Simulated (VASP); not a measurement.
# PtSe2: single-point calculation (part 1 of 3)

- system: PtSe2 (P-3m1, 6 atoms in the cell)
- method: Kohn-Sham DFT of a periodic cell, PBEsol, DFT+U, spin-orbit coupling, VASP PAW PBE potentials, recommended (VASP 6.6.1)

The structure derives from an entry of the Crystallography Open Database.

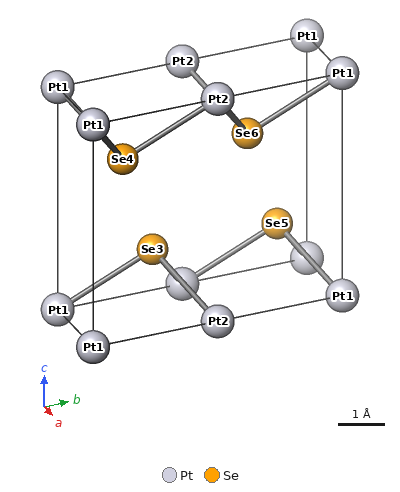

Fig. 1: The input geometry (ball-and-stick view of the cell of the calculation, seen slightly off an axis; atoms are numbered from 1 in the order of the input).

### INCAR
```
  ALGO = Normal
  EDIFF = 1E-6
  ENCUT = 450
  GGA = PS
  GGA_COMPAT = False
  ISIF = 2
  ISMEAR = 0
  ISYM = 0
  LASPH = True
  LCHARG = False
  LDAU = True
  LDAUJ = 0 0
  LDAUL = 2 -1
  LDAUPRINT = 1
  LDAUTYPE = 2
  LDAUU = 2 0
  LMAXMIX = 4
  LNONCOLLINEAR = True
  LORBIT = 11
  LORBMOM = True
  LREAL = False
  LSORBIT = True
  LWAVE = False
  MAGMOM = 0 0 4 0 0 4 0 0 0 0 0 0 0 0 0 0 0 0
  NBANDS = 60
  NELM = 150
  PREC = Accurate
  SIGMA = 0.05
```

### KPOINTS
```
k-points
0
Gamma
  7 4 5
```

### POSCAR
```
PtSe2
1.0
    3.7240002900      0.0000000000      0.0000000000
   -3.7240003000      6.4501577200      0.0000000000
    0.0000000000      0.0000000000      5.0619995800
Pt Se
2 4
Direct
    0.0000000000      0.0000000000      0.0000000000
    0.0000000000      0.5000000000      0.0000000000
    0.3333333333      0.3333333334      0.2500000000
    0.6666666667      0.1666666666      0.7500000000
    0.3333333333      0.8333333333      0.2500000000
    0.6666666667      0.6666666666      0.7500000000
```

Hardware: 1 thread of Intel Xeon @ 2.50GHz (Skylake/Cascade Lake), 128 GiB of memory available, shared host.

Run as:
```bash
cat potpaw_PBE.64/Pt/POTCAR potpaw_PBE.64/Se/POTCAR > POTCAR
mpirun -np 1 vasp_ncl > vasp.out
```

### OSZICAR
```
N       E                     dE             d eps       ncg     rms          rms(c)
DAV:   1     0.239976109119E+03    0.23998E+03   -0.18342E+04 16848   0.117E+03
DAV:   2    -0.960345945532E+01   -0.24958E+03   -0.23894E+03 19744   0.241E+02
DAV:   3    -0.258879884490E+02   -0.16285E+02   -0.15863E+02 19432   0.593E+01
DAV:   4    -0.261536720031E+02   -0.26568E+00   -0.26429E+00 19780   0.807E+00
DAV:   5    -0.261579121055E+02   -0.42401E-02   -0.42363E-02 19540   0.975E-01    0.287E+01
DAV:   6    -0.294507774182E+02   -0.32929E+01   -0.15008E+01 17436   0.255E+01    0.131E+01
DAV:   7    -0.297012140861E+02   -0.25044E+00   -0.26503E+00 17632   0.132E+01    0.712E+00
DAV:   8    -0.297652315441E+02   -0.64017E-01   -0.33835E-01 18696   0.322E+00    0.315E+00
DAV:   9    -0.297445707241E+02    0.20661E-01   -0.68098E-02 18476   0.210E+00    0.112E+00
DAV:  10    -0.297496377237E+02   -0.50670E-02   -0.12228E-02 17876   0.561E-01    0.291E-01
DAV:  11    -0.297506217823E+02   -0.98406E-03   -0.10930E-03 18972   0.172E-01    0.167E-01
DAV:  12    -0.297507307500E+02   -0.10897E-03   -0.14921E-04 19568   0.671E-02    0.714E-02
DAV:  13    -0.297507598680E+02   -0.29118E-04   -0.40420E-05 17860   0.449E-02    0.262E-02
DAV:  14    -0.297507648619E+02   -0.49939E-05   -0.88280E-06 18228   0.208E-02    0.104E-02
DAV:  15    -0.297507660427E+02   -0.11808E-05   -0.81343E-07 11008   0.567E-03    0.272E-03
DAV:  16    -0.297507662262E+02   -0.18357E-06   -0.27141E-07  9696   0.334E-03
   1 F= -.29750766E+02 E0= -.29749821E+02  d E =-.188951E-02  mag=     0.0000    -0.0000    -0.0001
```

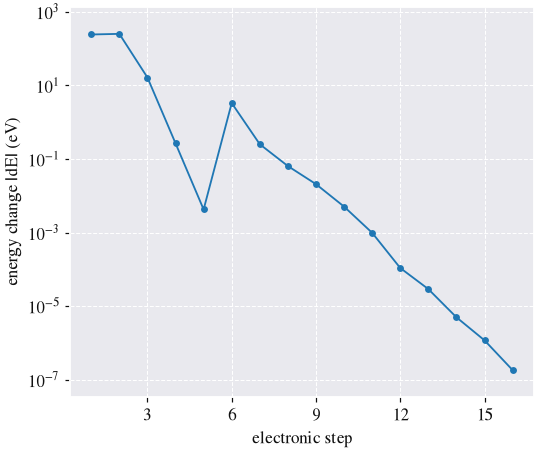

Fig. 2: Convergence of the self-consistent field: energy change |dE| against the electronic step. It takes 16 electronic steps. The density is held fixed in the first few steps, and dE rises again when its update begins.

### Parts of OUTCAR
```
EDIFF = 1E-6
   ENCUT = 450
   GGA = PS
   ISIF = 2
   ISMEAR = 0
   ISYM = 0
   LASPH = True
   LNONCOLLINEAR = True
   LORBIT = 11
   LREAL = False
   LSORBIT = True
   NELM = 150
   PREC = Accurate

 ion  position               nearest neighbor table
   1  0.000  0.000  0.000-   4 2.49   5 2.49   4 2.49   5 2.49   6 2.49   3 2.49
   2  0.000  0.500  0.000-   6 2.49   3 2.49   6 2.49   3 2.49   5 2.49   4 2.49
   3  0.333  0.333  0.250-   2 2.49   2 2.49   1 2.49
   4  0.667  0.167  0.750-   1 2.49   1 2.49   2 2.49
   5  0.333  0.833  0.250-   1 2.49   1 2.49   2 2.49
   6  0.667  0.667  0.750-   2 2.49   2 2.49   1 2.49

IMPORTANT INFORMATION: All symmetrisations will be switched off!
NOSYMM: (Re-)initialisation of all symmetry stuff for point group C_1.

----------------------------------------------------------------------------------------

                                     Primitive cell

  volume of cell :     121.5912

  direct lattice vectors                    reciprocal lattice vectors
     3.724000290  0.000000000  0.000000000     0.268528443  0.155034969  0.000000000
    -3.724000300  6.450157720  0.000000000     0.000000000  0.155034969  0.000000000
     0.000000000  0.000000000  5.061999580     0.000000000  0.000000000  0.197550392

  length of vectors
     3.724000290  7.448000594  5.061999580     0.310069938  0.155034969  0.197550392

  position of ions in fractional coordinates (direct lattice)
     0.000000000  0.000000000  0.000000000
     0.000000000  0.500000000  0.000000000
     0.333333333  0.333333333  0.250000000
     0.666666667  0.166666667  0.750000000
     0.333333333  0.833333333  0.250000000
     0.666666667  0.666666667  0.750000000

  ion indices of the primitive-cell ions
   primitive index   ion index
                 1           1
                 2           2
                 3           3
                 4           4
                 5           5
                 6           6

----------------------------------------------------------------------------------------

 KPOINTS: k-points

Automatic generation of k-mesh.
 Grid dimensions read from file:
 generate k-points for:    7    4    5

 Generating k-lattice:

  Cartesian coordinates                     Fractional coordinates (reciprocal lattice)
     0.038361206  0.022147853  0.000000000     0.142857143  0.000000000  0.000000000
     0.000000000  0.038758742  0.000000000     0.000000000  0.250000000  0.000000000
     0.000000000  0.000000000  0.039510078     0.000000000  0.000000000  0.200000000

  Length of vectors
     0.044295705  0.038758742  0.039510078

  Shift w.r.t. Gamma in fractional coordinates (k-lattice)
     0.000000000  0.000000000  0.000000000

 -----------------------------------------------------------------------------
|                                                                             |
|           W    W    AA    RRRRR   N    N  II  N    N   GGGG   !!!           |
|           W    W   A  A   R    R  NN   N  II  NN   N  G    G  !!!           |
|           W    W  A    A  R    R  N N  N  II  N N  N  G       !!!           |
|           W WW W  AAAAAA  RRRRR   N  N N  II  N  N N  G  GGG   !            |
|           WW  WW  A    A  R   R   N   NN  II  N   NN  G    G                |
|           W    W  A    A  R    R  N    N  II  N    N   GGGG   !!!           |
|                                                                             |
|     Your reciprocal lattice and k-lattice belong to different lattice       |
|     classes:                                                                |
|                                                                             |
|        The reciprocal lattice is simple orthorhombic,                       |
|        whereas your k-lattice is simple monoclinic.                         |
|                                                                             |
|     Results are often still useful ...                                      |
|                                                                             |
 -----------------------------------------------------------------------------

 WARNING: IBZKPT: internal override: KBLOWUP is changed to .FALSE.
      ... skipping the blow-up phase ...

 Subroutine IBZKPT returns following result:
 ===========================================

 Found    140 irreducible k-points:

 Following reciprocal coordinates:
            Coordinates               Weight
  0.000000  0.000000  0.000000      1.000000
  0.142857 -0.000000  0.000000      1.000000
  0.285714 -0.000000  0.000000      1.000000
  0.428571  0.000000  0.000000      1.000000
 -0.428571  0.000000  0.000000      1.000000
 -0.285714  0.000000  0.000000      1.000000
 -0.142857  0.000000  0.000000      1.000000
  0.000000  0.250000  0.000000      1.000000
  0.142857  0.250000  0.000000      1.000000
  0.285714  0.250000  0.000000      1.000000
  0.428571  0.250000  0.000000      1.000000
 -0.428571  0.250000  0.000000      1.000000
 -0.285714  0.250000  0.000000      1.000000
 -0.142857  0.250000  0.000000      1.000000
  0.000000  0.500000  0.000000      1.000000
  0.142857  0.500000  0.000000      1.000000
  0.285714  0.500000  0.000000      1.000000
  0.428571  0.500000  0.000000      1.000000
 -0.428571  0.500000  0.000000      1.000000
 -0.285714  0.500000  0.000000      1.000000
 -0.142857  0.500000  0.000000      1.000000
  0.000000 -0.250000  0.000000      1.000000
  0.142857 -0.250000  0.000000      1.000000
  0.285714 -0.250000  0.000000      1.000000
 [... further k-points ...]
   k-points           NKPTS =    140   k-points in BZ     NKDIM =    140   number of bands    NBANDS=     60
   number of dos      NEDOS =    301   number of ions     NIONS =      6
   total plane-waves  NPLWV =  54432
   dimension x,y,z NGX =    28 NGY =   54 NGZ =   36
   dimension x,y,z NGXF=    56 NGYF=  108 NGZF=   72
   ions per type =               2   4
   NGX,Y,Z   is equivalent  to a cutoff of  12.50, 12.05, 11.82 a.u.
   NGXF,Y,Z  is equivalent  to a cutoff of  25.00, 24.11, 23.65 a.u.
 SYSTEM =  unknown system
   PREC   = accura    normal or accurate (medium, high low for compatibility)
   ISTART =      0    job   : 0-new  1-cont  2-samecut
   ICHARG =      2    charge: 1-file 2-atom 10-const
   ISPIN  =      1    spin polarized calculation?
   LNONCOLLINEAR =      T non collinear calculations
   LSORBIT =      T    spin-orbit coupling
   LASPH  =      T    aspherical Exc in radial PAW
   ENCUT  =  450.0 eV  33.07 Ry    5.75 a.u.   6.44 12.88  8.76*2*pi/ulx,y,z
   NELM   =    150;   NELMIN=  2; NELMDL= -5     # of ELM steps
   EDIFF  = 0.1E-05   stopping-criterion for ELM
   LREAL  =      F    real-space projection
   EDIFFG = 0.1E-04   stopping-criterion for IOM
   NSW    =      0    number of steps for IOM
   IBRION =     -1    ionic relax: 0-MD 1-quasi-New 2-CG
   NFREE  =      0    steps in history (QN), initial steepest desc. (CG)
   ISIF   =      2    stress and relaxation
   ISYM   =      0    0-nonsym 1-usesym 2-fastsym
   POTIM  = 0.5000    time-step for ionic-motion
   TEBEG  =    0.0;   TEEND  =   0.0 temperature during run
   PSTRESS=    0.0 pullay stress
   NELECT =      44.0000    total number of electrons
   NUPDOWN=      -1.0000    fix difference up-down
   EMIN   =  10.00;   EMAX   =-10.00  energy-range for DOS
   EFERMI =   0.00;   METHOD = LEGACY
   ISMEAR =     0;   SIGMA  =   0.05  broadening in eV -4-tet -1-fermi 0-gaus
   EFERMI_NEDOS =   21; number of points for ismear=-14 and -15
   IALGO  =     38    algorithm
   IMIX   =      4    mixing-type and parameters
     AMIX     =   0.40;   BMIX     =  1.00
     AMIX_MAG =   1.60;   BMIX_MAG =  1.00
  volume/ion in A,a.u.               =      20.27       136.76
  Fermi-wavevector in a.u.,A,eV,Ry     =   1.166608  2.204570 18.517183  1.360975
  Thomas-Fermi vector in A             =   2.303119
   LORBIT       =     11    0 simple, 1 ext, 2 COOP (PROOUT), +10 PAW based schemes
 LDA+U is selected, type is set to LDAUTYPE =  2
   angular momentum for each species LDAUL =     2   -1
   U (eV)           for each species LDAUU =   2.0  0.0
   J (eV)           for each species LDAUJ =   0.0  0.0
   GGA     = PS    functional components
   LHFCALC =     F    Hartree Fock is set to
   AEXX    =    0.0000 exact exchange contribution
   IVDW    =     0    specifies the selected vdW correction
   LEPSILON=     F    determine dielectric tensor
   LRPA    =     F    only Hartree local field effects (RPA)
 Gauss-broadening in eV      SIGMA  =   0.05
  energy-cutoff  :      450.00
  volume of cell :      121.59
 maximum number of plane-waves:      5308
 NGX is ok and might be reduce to    28
   NGX = 13   NGY = 25   NGZ = 17

 number of electron      44.0000001 magnetization      -0.0001656     -0.0009036     -0.0306774

 number of electron      44.0000001 magnetization      -0.0000982     -0.0005039      0.0005221

 number of electron      44.0000001 magnetization       0.0000310      0.0001041      0.0008459

atom =   1  type =  1  l = 2

 onsite density matrix

spin component  1

  0.8309 -0.0008  0.0002  0.0948  0.0003      0.0000 -0.0059  0.0000  0.0002  0.0223
 -0.0008  0.7734 -0.0004  0.0011  0.0960      0.0059 -0.0000  0.0001  0.0249  0.0002
  0.0002 -0.0004  0.8991 -0.0003  0.0002     -0.0000 -0.0001 -0.0000  0.0002 -0.0000
  0.0948  0.0011 -0.0003  0.7746 -0.0004     -0.0002 -0.0249 -0.0002 -0.0000 -0.0054
  0.0003  0.0960  0.0002 -0.0004  0.8300     -0.0223 -0.0002  0.0000  0.0054 -0.0000

spin component  2

 -0.0000  0.0165 -0.0136 -0.0001 -0.0001     -0.0000  0.0001 -0.0001 -0.0165 -0.0001
 -0.0165  0.0000 -0.0002 -0.0005  0.0001     -0.0001 -0.0000 -0.0190 -0.0001 -0.0167
  0.0136  0.0002  0.0000 -0.0188 -0.0001      0.0001  0.0190 -0.0000 -0.0002 -0.0138
  0.0001  0.0005  0.0188  0.0000 -0.0168      0.0165  0.0001  0.0002  0.0000  0.0000
  0.0001 -0.0001  0.0001  0.0168  0.0000      0.0001  0.0167  0.0138 -0.0000  0.0000

spin component  3

 -0.0000 -0.0165  0.0136  0.0001  0.0001      0.0000  0.0001 -0.0001 -0.0165 -0.0001
  0.0165  0.0000  0.0002  0.0005 -0.0001     -0.0001  0.0000 -0.0190 -0.0001 -0.0167
 -0.0136 -0.0002  0.0000  0.0188  0.0001      0.0001  0.0190  0.0000 -0.0002 -0.0138
 -0.0001 -0.0005 -0.0188  0.0000  0.0168      0.0165  0.0001  0.0002 -0.0000  0.0000
 -0.0001  0.0001 -0.0001 -0.0168  0.0000      0.0001  0.0167  0.0138 -0.0000 -0.0000

spin component  4

  0.8308 -0.0008  0.0002  0.0948  0.0003     -0.0000  0.0059 -0.0000 -0.0002 -0.0223
 -0.0008  0.7734 -0.0004  0.0011  0.0960     -0.0059  0.0000 -0.0001 -0.0249 -0.0002
  0.0002 -0.0004  0.8990 -0.0003  0.0002      0.0000  0.0001 -0.0000 -0.0002  0.0000
  0.0948  0.0011 -0.0003  0.7746 -0.0004      0.0002  0.0249  0.0002  0.0000  0.0054
  0.0003  0.0960  0.0002 -0.0004  0.8299      0.0223  0.0002 -0.0000 -0.0054  0.0000

 occupancies and eigenvectors
```

The PBEsol+U single point with spin-orbit coupling behind this (6 atoms in its input) took 41 min (wall time) on one MPI rank of Intel Xeon Platinum 8259CL (Skylake/Cascade Lake). The machine was shared, so the time is rough.
